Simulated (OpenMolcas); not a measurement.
**Run report: V³⁺, multiconfigurational calculation**

System: V³⁺, among 6 point charges of −0.98 e at 2.02 Å, octahedron (Oh), whose field is part of the energies.
Method: state-averaged SS-CASPT2, IPEA shift 0.25, imaginary shift 0.1 hartree, closed shells 3s 3p correlated, active space 2 electrons in the shell 3d, basis ANO-RCC-VDZP, DKH2 scalar Hamiltonian, spin-orbit coupling by RASSI with atomic mean-field integrals (OpenMolcas).

**Results in brief**

| quantity | value |
| --- | --- |
| outcome | converged; degenerate states are split by up to 419 cm⁻¹ |
| energy of the lowest spin-free term | −951.21782 hartree |
| energy of the lowest spin-orbit level | −951.21881 hartree |
| CASPT2 correlation energy | −0.2093 hartree |
| largest spread among components of a term | 418.9 cm⁻¹ |
| lowest reference weight | 0.950 |
| hardware | 1 thread of Arm Neoverse V1, 24 GiB of memory available, shared host |
| wall time | 1.8 s |

**Notes**

The components of ³T2, which symmetry makes degenerate, are split by 419 cm⁻¹ in CASPT2, and those of 3 more by over 50 cm⁻¹. This is an artefact; the levels of such states rest on averages and are uncertain by about as much. Caveats: point charges lack covalency, field too small at true ligand charges.

**The input**
```
&GATEWAY
Coord
1

V 0.0 0.0 0.0
Basis=ANO-RCC-VDZP
Group=XYZ
NoMove
AngMom=0.0 0.0 0.0
AMFI
XField
3 Angstrom 0
2.020000 0.000000 0.000000 -0.980000
0.000000 2.020000 0.000000 -0.980000
0.000000 0.000000 2.020000 -0.980000
&SEWARD
&RASSCF
FileOrb=start.orb
Symmetry=1
Spin=3
nActEl=2 0 0
Inactive=3 6
Ras2=5 0
CIRoot=10 10 1
SDav=10
CIMx=300
Iter=120 100
PrWF=0.3
OrbListing=Nothing
MaxOrb=0
>>> COPY $Project.JobIph JOB001
&RASSCF
FileOrb=start.orb
Symmetry=1
Spin=1
nActEl=2 0 0
Inactive=3 6
Ras2=5 0
CIRoot=15 15 1
SDav=15
CIMx=300
Iter=120 100
PrWF=0.3
OrbListing=Nothing
MaxOrb=0
>>> COPY $Project.JobIph JOB002
&RASSI
NrOfJobIphs=2 10 15
1 2 3 4 5 6 7 8 9 10
1 2 3 4 5 6 7 8 9 10 11 12 13 14 15
IphNames
JOB001
JOB002
EJob
SpinOrbit
DIPRint=1.0
SOCoupling=1000.0
Subsets=2
Property=9
'ANGMOM' 1 'ANGMOM' 2 'ANGMOM' 3 'MLTPL  1' 1 'MLTPL  1' 2 'MLTPL  1' 3
'AMFI' 1 'AMFI' 2 'AMFI' 3
SOProperty=3
'ANGMOM' 1 'ANGMOM' 2 'ANGMOM' 3
>>> COPY JOB001 $Project.JobIph
&CASPT2
Multistate=10 1 2 3 4 5 6 7 8 9 10
NoMult
Frozen=2 3
IPEA=0.25
Imaginary=0.1
MaxIter=60
WThr=0.0 0.3 0.05
PrWF=0.5
NoMix
>>> COPY JOB002 $Project.JobIph
&CASPT2
Multistate=15 1 2 3 4 5 6 7 8 9 10 11 12 13 14 15
NoMult
Frozen=2 3
IPEA=0.25
Imaginary=0.1
MaxIter=60
WThr=0.0 0.3 0.05
PrWF=0.5
NoMix
```

The file start.orb holds starting orbitals from an earlier step. A driver script formed the levels outside the program, from RASSI's spin-orbit matrix and the CASPT2 energies (for multi-state variants, the effective Hamiltonian), averaged over the components of each term or state. The log and the time are those of the CASPT2 step.

Run as:
```bash
OMP_NUM_THREADS=1 MOLCAS_MEM=1689 MOLCAS_PROJECT=a pymolcas a.inp > a.log  # once for each step of the input, in one work folder
```

**Output (extracts)**
```
--- CASPT2 ---
Orbital specifications:
      -----------------------

      Symmetry species                           1   2
                                                ag  au
      Frozen orbitals                            2   3
      Inactive orbitals                          1   3
      Active orbitals                            5   0
      Secondary orbitals                         7  13
      Deleted orbitals                           0   0
      Number of basis functions                 15  19
Type of calculation                        SS-CASPT2
      Fock operator                              state-specific
      IPEA shift                                 0.25
      Real shift                                 0.00
      Imaginary shift                            0.10
      The input orbitals will be transformed to quasi-canonical
Reference energy:        -951.0084759992
      E2 (Non-variational):      -0.2091212730
      Shift correction:          -0.0000797110
      E2 (Variational):          -0.2092009840
      Total energy:            -951.2176769832
      Residual norm:              0.0000002860
      Reference weight:           0.96269
      Contributions to the CASPT2 correlation energy
      Active & Virtual Only:         -0.0035298295
      One Inactive Excited:          -0.0709019777
      Two Inactive Excited:          -0.1346894658
Reference energy:        -951.0084759992
      E2 (Non-variational):      -0.2089422877
      Shift correction:          -0.0000792729
      E2 (Variational):          -0.2090215606
      Total energy:            -951.2174975598
      Residual norm:              0.0000002748
      Reference weight:           0.96278
      Contributions to the CASPT2 correlation energy
      Active & Virtual Only:         -0.0035080743
      One Inactive Excited:          -0.0708126353
      Two Inactive Excited:          -0.1346215781
::    CASPT2 Root  1     Total energy:   -951.21767698
::    CASPT2 Root  2     Total energy:   -951.21749756
::    CASPT2 Root  3     Total energy:   -951.21828220
::    CASPT2 Root  4     Total energy:   -951.20608141
::    CASPT2 Root  5     Total energy:   -951.20798858
::    CASPT2 Root  6     Total energy:   -951.20798997
::    CASPT2 Root  7     Total energy:   -951.19260784
::    CASPT2 Root  8     Total energy:   -951.14718735
::    CASPT2 Root  9     Total energy:   -951.14718652
::    CASPT2 Root 10     Total energy:   -951.14718757
--- CASPT2 ---
Orbital specifications:
      -----------------------

      Symmetry species                           1   2
                                                ag  au
      Frozen orbitals                            2   3
      Inactive orbitals                          1   3
      Active orbitals                            5   0
      Secondary orbitals                         7  13
      Deleted orbitals                           0   0
      Number of basis functions                 15  19
Type of calculation                        SS-CASPT2
      Fock operator                              state-specific
      IPEA shift                                 0.25
      Real shift                                 0.00
      Imaginary shift                            0.10
      The input orbitals will be transformed to quasi-canonical
Reference energy:        -950.9430974671
      E2 (Non-variational):      -0.2217255678
      Shift correction:          -0.0001093488
      E2 (Variational):          -0.2218349166
      Total energy:            -951.1649323837
      Residual norm:              0.0000006746
      Reference weight:           0.95835
      Contributions to the CASPT2 correlation energy
      Active & Virtual Only:         -0.0085810050
      One Inactive Excited:          -0.0711841311
      Two Inactive Excited:          -0.1419604317
Reference energy:        -950.9430974671
      E2 (Non-variational):      -0.2215542104
      Shift correction:          -0.0001090892
      E2 (Variational):          -0.2216632996
      Total energy:            -951.1647607667
      Residual norm:              0.0000005124
      Reference weight:           0.95845
      Contributions to the CASPT2 correlation energy
      Active & Virtual Only:         -0.0085440242
      One Inactive Excited:          -0.0710843923
      Two Inactive Excited:          -0.1419257940
::    CASPT2 Root  1     Total energy:   -951.16493238
::    CASPT2 Root  2     Total energy:   -951.16476077
::    CASPT2 Root  3     Total energy:   -951.16499224
::    CASPT2 Root  4     Total energy:   -951.16026209
::    CASPT2 Root  5     Total energy:   -951.16022481
::    CASPT2 Root  6     Total energy:   -951.12796772
::    CASPT2 Root  7     Total energy:   -951.12833142
::    CASPT2 Root  8     Total energy:   -951.12827870
::    CASPT2 Root  9     Total energy:   -951.11769161
::    CASPT2 Root 10     Total energy:   -951.11768736
::    CASPT2 Root 11     Total energy:   -951.11753453
::    CASPT2 Root 12     Total energy:   -951.12082613
::    CASPT2 Root 13     Total energy:   -951.11696861
::    CASPT2 Root 14     Total energy:   -951.11693176
::    CASPT2 Root 15     Total energy:   -951.00685426
```

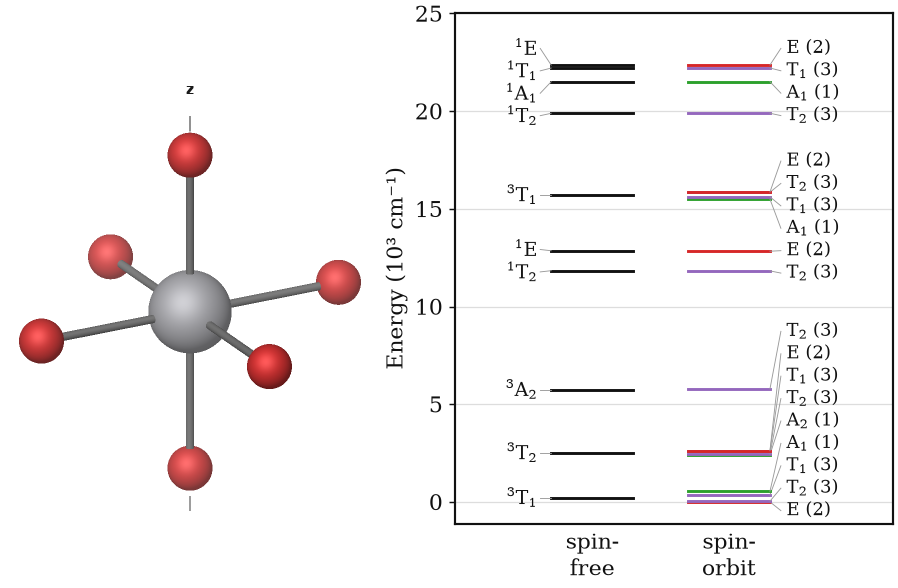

**Figure 1.** V³⁺ (3d²) among 6 point charges of −0.98 e at 2.02 Å, arranged as: octahedron (Oh), with its levels. Labels give the representation in O, Td, D4 or D3 as the site allows (double group for half-integer spin) where it could be assigned and, in brackets, the degeneracy; spin-free states, where drawn, share the zero of the spin-orbit levels. The ground level is E, doubly degenerate, 100 % from states of spin multiplicity 3. Its principal g values are all close to zero. The next level lies at 36 cm⁻¹ (T₂). The lowest spin-free state is ³T₁, from the free-ion F term; of the same spin there follow at 2,300 cm⁻¹ (³T₂), 5,530 cm⁻¹ (³A₂) and 15,500 cm⁻¹ (³T₁) above it.
